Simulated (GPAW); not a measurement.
# LiTiO2 (R3m): the O K absorption edge, part 2 of 3

Aim: the dependence of the O K near-edge features of LiTiO2 (R3m) on volume.

GPAW 26.7.0; X-ray absorption from dipole matrix elements to empty bands, plane-wave PAW LDA.

So far. Step 2 (The field without a hole): The mesh shows no gap, so the system is treated as a metal and the core electron is put at the Fermi level (neutral cell).

## Step 4: Spectrum with XCH, O atom 2

The holes are 5.8 Å apart. In GPAW the data set carries the hole's charge, so charge=0 means a charged cell and charge=-1 a neutral one. The excited electron is kept in the cell, where it fills the lowest empty states and screens the hole. After the field has converged, empty bands are computed with the density fixed and the dipole matrix elements are summed.

The absorber has 3 Ti at 2.07 Å and 3 Li at 2.13 Å (octahedral, site symmetry 3m).

Contents of xas.py:

```python
import numpy as np
from ase import Atoms
from ase.parallel import parprint, paropen
from gpaw import GPAW, PW, FermiDirac, Mixer, MixerDif, setup_paths
from gpaw.test import gen
setup_paths.insert(0, '.')
gen('O', name='fch1s', xcname='LDA', corehole=(1, 0, 1), write_xml=True)
from gpaw.mpi import world
world.barrier()

atoms = Atoms('Ti4O8Li4',
    cell=[[-5.83485126, 0, 0],
     [2.91742563, -5.05312942, 0],
     [2.91742563, -1.68437647, 5.22609084]],
    scaled_positions=[[0.001256, 0.998744, 0.003768],
     [0.501256, 0.498744, 0.003768],
     [0.501256, 0.998744, 0.003768],
     [0.001256, 0.498744, 0.003768],
     [0.411449, 0.588551, 0.234347],
     [0.911449, 0.088551, 0.234347],
     [0.911449, 0.588551, 0.234347],
     [0.411449, 0.088551, 0.234347],
     [0.592647, 0.407353, 0.777941],
     [0.092647, 0.907353, 0.777941],
     [0.092647, 0.407353, 0.777941],
     [0.592647, 0.907353, 0.777941],
     [0.827982, 0.172018, 0.483946],
     [0.327982, 0.672018, 0.483946],
     [0.327982, 0.172018, 0.483946],
     [0.827982, 0.672018, 0.483946]],
    pbc=True)
atoms.calc = calc = GPAW(legacy_gpaw=True, mode=PW(500), xc='LDA', setups={4: 'fch1s'},
    kpts={'size': (4, 4, 4), 'gamma': True}, occupations=FermiDirac(0.1),
    charge=-1, mixer=Mixer(0.1, 5, 50), maxiter=150,
    convergence={'density': 0.0001}, txt='scf.txt')
energy = atoms.get_potential_energy() + calc.get_reference_energy()
ef = calc.get_fermi_level()
out = dict(energy=energy, fermi=ef, forces=atoms.get_forces().tolist())
parprint(f'all-electron energy {energy:.4f} eV, Fermi level {ef:.4f} eV')
ev = np.array([[calc.get_eigenvalues(k, s) for k in range(len(calc.get_ibz_k_points()))] for s in range(calc.get_number_of_spins())])
out['homo'], out['lumo'], out['counts'] = ev[ev < ef].max(), ev[ev > ef].min(), sorted(set((ev < ef).sum((0, 2)).tolist()))
out['filled'] = (ev[:, 0] < ef).sum(1).tolist()

from ase.units import Ha
from gpaw.xas import dipole_matrix_elements
nb = int(calc.get_number_of_electrons() / 2) + 115
top, nb = nb, nb + 8 + nb // 12
nscf = calc.fixed_density(kpts={'size': (5, 5, 5), 'gamma': True}, nbands=nb,
    convergence={'bands': top, 'eigenstates': 1e-5}, maxiter=60, txt='nscf.txt')
cell = atoms.cell.array
ops = [cell.T @ U.T @ np.linalg.inv(cell.T) for U in nscf.wfs.kd.symmetry.op_scc]
E = np.arange(-6, 34, 0.1)
fwhm = np.interp(E, [4, 25], [0.9, 3.5])
Y, X, zero, highest = 0, 0, 1e9, 1e9
for spin in range(nscf.get_number_of_spins()):
    wfs = nscf.wfs
    A = dipole_matrix_elements(wfs.setups[4])
    eps = np.zeros((wfs.kd.nibzkpts, nb))
    d = np.zeros((3, A.shape[1], wfs.kd.nibzkpts, nb), complex)
    for kpt in wfs.kpt_u:
        if kpt.s == spin and 4 in kpt.P_ani:
            eps[kpt.k] = kpt.eps_n * Ha
            d[:, :, kpt.k] = (kpt.weight * wfs.nspins / 2) ** 0.5 * np.inner(A, kpt.P_ani[4])
    world.sum(eps)
    world.sum(d)
    T = np.einsum('amkn,bmkn->abkn', d, d.conj()).real
    T = sum(np.einsum('ai,ijkn,bj->abkn', R, T, R) for R in ops) / len(ops)
    empty = eps > ef
    zero, highest = min(zero, eps[empty].min()), min(highest, eps[:, top - 1].min())
    lines = [(eps, T, empty)] if spin == 0 else lines + [(eps, T, empty)]
for eps, T, empty in lines:
    f = np.einsum('aakn->akn', T).reshape(3, -1)
    x = eps.ravel() - zero
    w = np.interp(x, E, fwhm) / 2.35482
    g = np.exp(-0.5 * ((E[:, None] - x) / w) ** 2) / (w * (2 * np.pi) ** 0.5)
    Y = Y + (f * empty.ravel()) @ g.T
    X = X + (f * ~empty.ravel()) @ g.T
out.update(E=E.round(2).tolist(), xas=Y.tolist(), xes=X.tolist(), zero=zero, valid=highest - zero, nk=len(eps), nb=nb)
for i in range(0, len(E), 10):
    parprint(f'{E[i]:7.2f}', *(f'{v:10.3e}' for v in Y[:, i]))
import json
with paropen('out.json', 'w') as f:
    json.dump(out, f)
```

On the command line:

```
> OMP_NUM_THREADS=1 mpirun -n 2 gpaw python xas.py
```

Numbers of over 12 decimals in the logs are rounded to 6 here.

The program printed:

```text
Input parameters:
  charge: -1
  convergence: {density: 0.0001}
  kpts: {gamma: True,
         size: (4, 4, 4)}
  maxiter: 150
  mixer: {backend: pulay,
          beta: 0.1,
          method: separate,
          nmaxold: 5,
          weight: 50}
  mode: {ecut: 500.0,
         name: pw}
  occupations: {fixmagmom: False,
                name: fermi-dirac,
                width: 0.1}
  setups: {4: fch1s}

Initialize ...

[... PAW data sets ...]

Reference energy: -109166.829241  # eV

Spin-paired calculation

[... convergence settings ...]
Symmetries present (total): 2
  [... symmetry matrices ...]

64 k-points: 4 x 4 x 4 Monkhorst-Pack grid + [1/8,1/8,1/8]
24 k-points in the irreducible part of the Brillouin zone
       k-points in crystal coordinates                weights
   0:     0.00000000    0.00000000    0.00000000          1/64
   1:     0.00000000    0.00000000    0.25000000          2/64
   2:     0.00000000    0.00000000    0.50000000          1/64
   3:     0.00000000    0.25000000   -0.25000000          2/64
   4:     0.00000000    0.25000000    0.00000000          2/64
   5:     0.00000000    0.25000000    0.25000000          2/64
   6:     0.00000000    0.25000000    0.50000000          2/64
   7:     0.00000000    0.50000000    0.00000000          1/64
   8:     0.00000000    0.50000000    0.25000000          2/64
   9:     0.00000000    0.50000000    0.50000000          1/64
          ...
  23:     0.50000000    0.50000000    0.50000000          2/64

Wave functions: Plane wave expansion
  Cutoff energy: 500.000 eV
  Number of coefficients (min, max): 3890, 3949
  Pulay-stress correction: 0.000000 eV/Ang^3 (de/decut=0.000000)
  Using FFTW library
  Wavefunction extrapolation:
    Improved wavefunction reuse through dual PAW basis

Occupation numbers: Fermi-Dirac:
  width: 0.1000  # eV

Eigensolver
   Davidson(niter=2)

Densities:
  Coarse grid: 35*35*35 grid
  Fine grid: 70*70*70 grid
  Total Charge: 0.000000

Density mixing:
  Method: separate
  Backend: pulay
  Linear mixing parameter: 0.1
  old densities: 5
  Width of damping distribution: 1.1
  Damping of long wavelength oscillations: 50

[... Hamiltonian set-up ...]
Number of atoms: 16
Number of atomic orbitals: 100
Number of bands in calculation: 65
Number of valence electrons: 101
Bands to converge: occupied

... initialized

Initializing position-dependent things.

Density initialized from atomic densities
Creating initial wave functions:
  65 bands from LCAO basis set

                    O      O
              Li     Li
           O      O  O      O
               Li     Li
            O      O
                 Ti     Ti

                  Ti     Ti

Atomic positions and initial magnetic moments

Positions:
   0 Ti     2.917426   -5.053129    0.019692    ( 0.0000,  0.0000,  0.0000)
   1 Ti    -1.458713   -2.526565    0.019692    ( 0.0000,  0.0000,  0.0000)
   2 Ti    -0.000000   -5.053129    0.019692    ( 0.0000,  0.0000,  0.0000)
   3 Ti     1.458713   -2.526565    0.019692    ( 0.0000,  0.0000,  0.0000)
   4 O      0.000000   -3.368753    1.224719    ( 0.0000,  0.0000,  0.0000)
   5 O     -4.376138   -0.842188    1.224719    ( 0.0000,  0.0000,  0.0000)
   6 O     -2.917426   -3.368753    1.224719    ( 0.0000,  0.0000,  0.0000)
[...]
13 Li     1.458713   -4.210941    2.529146    ( 0.0000,  0.0000,  0.0000)
  14 Li     0.000000   -1.684376    2.529146    ( 0.0000,  0.0000,  0.0000)
  15 Li    -1.458713   -4.210941    2.529146    ( 0.0000,  0.0000,  0.0000)

Unit cell:
           periodic     x           y           z      points  spacing
  1. axis:    yes   -5.834851    0.000000    0.000000    35     0.1374
  2. axis:    yes    2.917426   -5.053129    0.000000    35     0.1374
  3. axis:    yes    2.917426   -1.684376    5.226091    35     0.1493

  Lengths:   5.834851   5.834851   6.217759
  Angles:   62.017065 117.982936 120.000000

Effective grid spacing dv^(1/3) = 0.1532

iter:   1  -153.014095
iter:   2  -146.263960   -0.62  -1.05
iter:   3  -141.652369   -0.13  -1.16
iter:   4  -141.090399   -1.02  -1.29
iter:   5  -140.982759   -1.71  -1.40
iter:   6  -140.831474   -1.10  -1.45
iter:   7  -140.701014   -1.58  -1.76
iter:   8  -140.522377   -2.28  -1.74
iter:   9  -140.444089   -2.27  -2.11
iter:  10  -140.434102   -3.19  -2.44
iter:  11  -140.434323c  -3.68  -2.75
iter:  12  -140.432907c  -3.70  -2.93
iter:  13  -140.433395c  -4.30  -3.30
iter:  14  -140.433225c  -5.28  -3.55
iter:  15  -140.433112c  -5.40  -3.65
iter:  16  -140.433219c  -5.86  -3.70
iter:  17  -140.433198c  -6.25  -3.78
iter:  18  -140.433127c  -6.02  -4.03c
iter:  19  -140.433136c  -6.87  -4.19c
iter:  20  -140.433135c  -7.09  -4.31c
iter:  21  -140.433143c  -7.44c -4.62c

Converged after 21 iterations.

Dipole moment: (-4.507339, 2.602312, -2.655100) |e|*Ang

Energy contributions relative to reference atoms: (reference = -109166.829241)

Kinetic:       +109.929117
Potential:     -119.515636
External:        +0.000000
XC:            -130.718841
Entropy (-ST):   -0.174722
Local:           -0.040423
SIC:             +0.000000
--------------------------
Free energy:   -140.520504
Extrapolated:  -140.433143

Showing only first 2 kpts
 Kpt  Band  Eigenvalues  Occupancy
  0    48      6.89831    1.99991
  0    49      6.96087    1.99982
  0    50      6.96092    1.99982
  0    51      8.23338    0.06537

  1    48      6.85986    1.99994
  1    49      7.00128    1.99974
  1    50      7.00133    1.99974
[...]
Fermi level: 7.89462

No gap
No difference between direct/indirect transitions

Forces in eV/Ang:
  0 Ti    0.00000    0.00000   -0.15970
  1 Ti   -1.18097    0.68188   -1.13676
  2 Ti    0.00000   -1.36365   -1.13675
  3 Ti    1.18097    0.68188   -1.13676
  4 O     0.00000   -0.00006    1.75482
  5 O    -0.04098    0.02362    0.04935
  6 O     0.00000   -0.04726    0.04930
[...]
13 Li    0.45728   -0.26402    0.36991
 14 Li    0.00000    0.52802    0.36989
 15 Li   -0.45728   -0.26402    0.36991
Scalar-relativistic atomic LDA calculation for O (Oxygen, Z=8)
Core hole in 1s state (1s occupation: 1.0)
300 radial gridpoints.
|------------------------------------------------|
|------------------------------------------------|
[... the atom generator's iteration count ...]

Energy contributions:
-------------------------
Kinetic:      +54.046737
XC:            -5.876031
Potential:   -102.458324
-------------------------
Total:        -54.287618

state      eigenvalue         ekin         rmax
-----------------------------------------------
1s^1.0 :   -21.731873    30.611423        0.127
2s^2.0 :    -1.594915     4.066245        0.801
2p^4.0 :    -1.067100     3.825706        0.682
-----------------------------------------------
(units: Bohr and Hartree)

Generating PAW setup
Kinetic energy of the core from tauc = 30.636371
Cutoffs:
rc(s)=1.300
rc(p)=1.130
rc(d)=1.170
rc(vbar)=1.300
rc(comp)=1.260
rc(nct)=1.300

Kinetic energy of the core states: 30.611423
Charge: 1.0
Core electrons: 1.0
Valence electrons: 6.0
Pseudo-core charge: 0.000198
Shape function alpha=6.299
Pseudo-electron charge 5.280306
state    eigenvalue         norm
--------------------------------
2s(2) :    -1.594915     1.065643
*s    :    -0.594915
2p(4) :    -1.067100     0.787205
*p    :    -0.067100
*d    :     0.000000
--------------------------------

Diagonalizing with gridspacing h=0.050

state   all-electron     PAW
-------------------------------
2s:      -1.594915    -1.596334
2p:      -1.067100    -1.073375
*d:                   -0.060686
*f:                   -0.013559
-------------------------------
<dir> UserWarning: Initial realspace grid (32,32,35) inconsistent with symmetries.
  warnings.warn(
<dir> UserWarning: Using symmetrized grid: (35,35,35).

  warnings.warn('Using symmetrized grid: ({},{},{}).\n'.format(*N_c))
<dir> UserWarning: Initial realspace grid (32,32,35) inconsistent with symmetries.
  warnings.warn(
<dir> UserWarning: Using symmetrized grid: (35,35,35).

  warnings.warn('Using symmetrized grid: ({},{},{}).\n'.format(*N_c))
all-electron energy -109307.2624 eV, Fermi level 7.8946 eV
[...]
31.00  1.205e-04  1.205e-04  8.050e-05
  32.00  1.070e-04  1.070e-04  8.126e-05
  33.00  8.427e-05  8.427e-05  8.135e-05
```

Elapsed: 11 min, on 2 MPI ranks of Arm Neoverse V1, shared host; peak memory 0.74 GiB.

The O K spectrum, O atom 2, excited-electron core hole (neutral cell) (energy from the lowest empty level; intensity scaled to a mean of 1 over the first 20 eV; polarised curves are means over the symmetry-equivalent atoms):

| E (eV) | isotropic | ε ⊥ c | ε ∥ c |
| --- | --- | --- | --- |
| -2.0 | 0.00 | 0.00 | 0.00 |
| -0.5 | 0.11 | 0.10 | 0.13 |
| 1.0 | 1.13 | 1.17 | 1.05 |
| 2.5 | 1.61 | 1.81 | 1.19 |
| 4.0 | 0.58 | 0.52 | 0.69 |
| 5.5 | 1.29 | 1.22 | 1.43 |
| 7.0 | 1.12 | 1.21 | 0.95 |
| 8.5 | 1.31 | 1.19 | 1.54 |
| 10.0 | 1.65 | 1.59 | 1.77 |
| 11.5 | 1.93 | 1.89 | 1.99 |
| 13.0 | 1.00 | 1.08 | 0.82 |
| 14.5 | 0.28 | 0.22 | 0.41 |
| 16.0 | 0.23 | 0.23 | 0.25 |
| 17.5 | 0.45 | 0.50 | 0.35 |
| 19.0 | 0.44 | 0.48 | 0.35 |
| 20.5 | 0.45 | 0.51 | 0.33 |
| 22.0 | 0.54 | 0.56 | 0.50 |
| 23.5 | 0.58 | 0.51 | 0.72 |
| 25.0 | 0.59 | 0.47 | 0.85 |
| 26.5 | 0.68 | 0.59 | 0.87 |
| 28.0 | 1.03 | 1.06 | 0.97 |
| 29.5 | 1.54 | 1.72 | 1.18 |
| 31.0 | 1.70 | 1.91 | 1.27 |

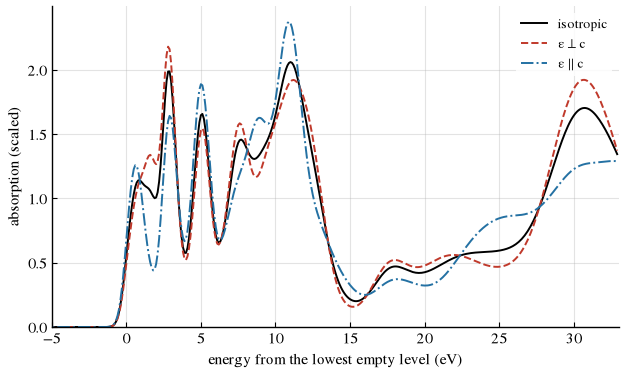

The O K edge, O atom 2, excited-electron core hole (neutral cell): main maxima at 2.9, 5.1 and 11.0 eV.

Main maxima below 24 eV (height): 0.9 eV (1.14), 2.9 eV (1.99), 5.1 eV (1.66), 7.7 eV (1.46), 11.0 eV (2.06) and 18.0 eV (0.47). A K edge sees empty p states; the first features are O p mixed into the empty d states of the Ti neighbours, and the broad ones above probably into the cations' higher empty bands.

The total-energy difference is 535.02 eV. One term is added: -8.83 eV, since the hole is spin-paired here and a spin-polarised one costs that much less in the free atom (computed apart). The photon energy is then 526.19 eV. The functional leaves an error in such absolute values: in the free atom LDA prices this hole 4.1 eV below PBE (computed apart), and PBE is itself good to a few eV.

## Step 5: Supercell without a hole, the energy reference

The cell changes for the next run, so it gets a reference energy of its own.

The cell differs from the one that the last finished run ended in (a 5.835 → 5.716 Å, b 5.835 → 5.716 Å, c 6.218 → 6.091 Å).

Contents of scf.py:

```python
import numpy as np
from ase import Atoms
from ase.parallel import parprint, paropen
from gpaw import GPAW, PW, FermiDirac, Mixer, MixerDif, setup_paths
from gpaw.test import gen
setup_paths.insert(0, '.')
gen('O', name='nch1s', xcname='LDA', corehole=(1, 0, 0), write_xml=True)
from gpaw.mpi import world
world.barrier()

atoms = Atoms('Ti4O8Li4',
    cell=[[-5.71573924, 0, 0],
     [2.85786962, -4.94997538, 0],
     [2.85786962, -1.64999179, 5.11940599]],
    scaled_positions=[[0.001256, 0.998744, 0.003768],
     [0.501256, 0.498744, 0.003768],
     [0.501256, 0.998744, 0.003768],
     [0.001256, 0.498744, 0.003768],
     [0.411449, 0.588551, 0.234347],
     [0.911449, 0.088551, 0.234347],
     [0.911449, 0.588551, 0.234347],
     [0.411449, 0.088551, 0.234347],
     [0.592647, 0.407353, 0.777941],
     [0.092647, 0.907353, 0.777941],
     [0.092647, 0.407353, 0.777941],
     [0.592647, 0.907353, 0.777941],
     [0.827982, 0.172018, 0.483946],
     [0.327982, 0.672018, 0.483946],
     [0.327982, 0.172018, 0.483946],
     [0.827982, 0.672018, 0.483946]],
    pbc=True)
atoms.calc = calc = GPAW(legacy_gpaw=True, mode=PW(500), xc='LDA', setups={4: 'nch1s'},
    kpts={'size': (4, 4, 4), 'gamma': True}, occupations=FermiDirac(0.1),
    charge=0, mixer=Mixer(0.1, 5, 50), maxiter=150,
    convergence={'density': 0.0001}, txt='scf.txt')
energy = atoms.get_potential_energy() + calc.get_reference_energy()
ef = calc.get_fermi_level()
out = dict(energy=energy, fermi=ef, forces=atoms.get_forces().tolist())
parprint(f'all-electron energy {energy:.4f} eV, Fermi level {ef:.4f} eV')
ev = np.array([[calc.get_eigenvalues(k, s) for k in range(len(calc.get_ibz_k_points()))] for s in range(calc.get_number_of_spins())])
out['homo'], out['lumo'], out['counts'] = ev[ev < ef].max(), ev[ev > ef].min(), sorted(set((ev < ef).sum((0, 2)).tolist()))
out['filled'] = (ev[:, 0] < ef).sum(1).tolist()
import json
with paropen('out.json', 'w') as f:
    json.dump(out, f)
```

On the command line:

```
> OMP_NUM_THREADS=1 mpirun -n 2 gpaw python scf.py
```

The program printed:

```text
Input parameters:
  convergence: {density: 0.0001}
  kpts: {gamma: True,
         size: (4, 4, 4)}
  maxiter: 150
  mixer: {backend: pulay,
          beta: 0.1,
          method: separate,
          nmaxold: 5,
          weight: 50}
  mode: {ecut: 500.0,
         name: pw}
  occupations: {fixmagmom: False,
                name: fermi-dirac,
                width: 0.1}
  setups: {4: nch1s}

Initialize ...

[...]
<dir> UserWarning: Initial realspace grid (30,30,32) inconsistent with symmetries.
  warnings.warn(
<dir> UserWarning: Using symmetrized grid: (32,32,32).

  warnings.warn('Using symmetrized grid: ({},{},{}).\n'.format(*N_c))
<dir> UserWarning: Initial realspace grid (30,30,32) inconsistent with symmetries.
  warnings.warn(
<dir> UserWarning: Using symmetrized grid: (32,32,32).

  warnings.warn('Using symmetrized grid: ({},{},{}).\n'.format(*N_c))
all-electron energy -109842.6366 eV, Fermi level 8.2473 eV
[key lines of the parts left out:]
Converged after 20 iterations.
Dipole moment: (-4.298634, 2.481816, -2.201483) |e|*Ang
Free energy:   -125.236967
Fermi level: 8.24725
```

The job ended after 1.8 min (2 MPI ranks; peak memory 0.36 GiB; 3.7 min of CPU time).

Reference energy: -109842.637 eV with the cores included.

## Step 6: Spectrum with XCH, O atom 2

Shorter bonds are expected to push antibonding states and scattering resonances up, and longer ones down; the cell is scaled to test that.

Changed against the first core-hole run: volume scale from 1 to 0.94.

Edit xas.py of step 4 so:

```diff
@@ -11,5 +11,5 @@
 atoms = Atoms('Ti4O8Li4',
-    cell=[[-5.83485126, 0, 0],
-     [2.91742563, -5.05312942, 0],
-     [2.91742563, -1.68437647, 5.22609084]],
+    cell=[[-5.71573924, 0, 0],
+     [2.85786962, -4.94997538, 0],
+     [2.85786962, -1.64999179, 5.11940599]],
     scaled_positions=[[0.001256, 0.998744, 0.003768],
@@ -45,3 +45,3 @@
 from gpaw.xas import dipole_matrix_elements
-nb = int(calc.get_number_of_electrons() / 2) + 115
+nb = int(calc.get_number_of_electrons() / 2) + 109
 top, nb = nb, nb + 8 + nb // 12
```

On the command line:

```
> OMP_NUM_THREADS=1 mpirun -n 2 gpaw python xas.py
```

The program printed:

```text
Input parameters:
  charge: -1
  convergence: {density: 0.0001}
  kpts: {gamma: True,
         size: (4, 4, 4)}
  maxiter: 150
  mixer: {backend: pulay,
          beta: 0.1,
          method: separate,
          nmaxold: 5,
          weight: 50}
  mode: {ecut: 500.0,
         name: pw}
  occupations: {fixmagmom: False,
                name: fermi-dirac,
                width: 0.1}
  setups: {4: fch1s}

Initialize ...

[...]
warnings.warn('Using symmetrized grid: ({},{},{}).\n'.format(*N_c))
<dir> UserWarning: Initial realspace grid (30,30,32) inconsistent with symmetries.
  warnings.warn(
<dir> UserWarning: Using symmetrized grid: (32,32,32).

  warnings.warn('Using symmetrized grid: ({},{},{}).\n'.format(*N_c))
all-electron energy -109307.4615 eV, Fermi level 8.6364 eV
[...]
32.00  1.205e-04  1.205e-04  8.024e-05
  33.00  1.114e-04  1.114e-04  7.983e-05
[key lines of the parts left out:]
Converged after 22 iterations.
Dipole moment: (-4.394293, 2.537045, -2.522187) |e|*Ang
Free energy:   -140.708584
Fermi level: 8.63636
```

It took 7.5 min on 2 MPI ranks; peak memory 0.7 GiB; 15 min of CPU time.

| E (eV) | first run | this run |
| --- | --- | --- |
| -2.0 | 0.00 | 0.00 |
| -1.0 | 0.01 | 0.01 |
| 0.0 | 0.55 | 0.52 |
| 1.0 | 1.13 | 1.10 |
| 2.0 | 1.01 | 0.95 |
| 3.0 | 1.91 | 1.88 |
| 4.0 | 0.58 | 0.78 |
| 5.0 | 1.65 | 1.45 |
| 6.0 | 0.71 | 0.87 |
| 7.0 | 1.12 | 0.81 |
| 8.0 | 1.41 | 1.43 |
| 9.0 | 1.35 | 1.34 |
| 10.0 | 1.65 | 1.47 |
| 11.0 | 2.06 | 1.83 |
| 12.0 | 1.63 | 1.76 |
| 13.0 | 1.00 | 1.35 |
| 14.0 | 0.43 | 0.82 |
| 15.0 | 0.22 | 0.34 |
| 16.0 | 0.23 | 0.19 |
| 17.0 | 0.38 | 0.25 |
| 18.0 | 0.47 | 0.40 |
| 19.0 | 0.44 | 0.46 |
| 20.0 | 0.43 | 0.43 |
| 21.0 | 0.48 | 0.43 |
| 22.0 | 0.54 | 0.49 |
| 23.0 | 0.57 | 0.53 |
| 24.0 | 0.58 | 0.55 |
| 25.0 | 0.59 | 0.56 |
| 26.0 | 0.64 | 0.57 |
| 27.0 | 0.76 | 0.61 |
| 28.0 | 1.03 | 0.71 |
| 29.0 | 1.38 | 0.95 |
| 30.0 | 1.65 | 1.30 |
| 31.0 | 1.70 | 1.58 |
| 32.0 | 1.56 | 1.67 |

Against the first run the r.m.s. difference is 18 %. A shift of +0.2 eV leaves 11 %. Another feature, at 3.1 eV (1.93), becomes the highest below 16 eV; the one at 11.0 eV (2.06) is now at 11.4 eV (1.91).

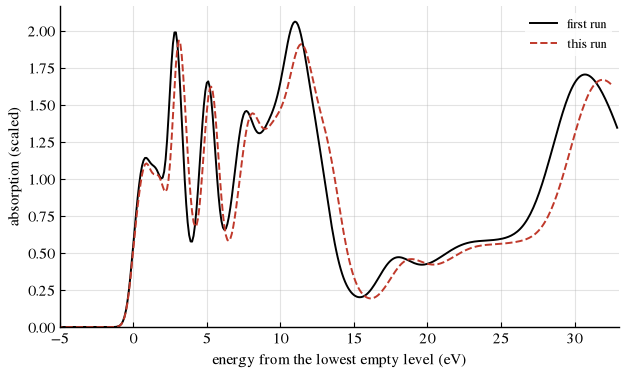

The effect of the change (volume scale from 1 to 0.94).

The photon energy of the zero moves by +0.16 eV.

(Continued in part 3 of 3.)

[Banner, clock and machine lines of the logs are left out without a mark of their own.]

[Logs are printed without paths, hosts, clocks, repeated set-up lines and the standing remarks that a program may print on its own settings, such as how far it seeks lower states.]

[Hosts, paths, dates, database ids (printed as entryN), source tags and the programs' standing remarks are cut or masked in the printed files.]

[Lists of maxima count a maximum above −3 eV only where it reaches 4 % of the highest in the window and stands out from its surroundings by 2 % of it (1.5 % where it reaches 55 %); shoulders and weaker maxima are passed over, and of the rest the first, up to two pre-edge ones and the few strongest are named.]
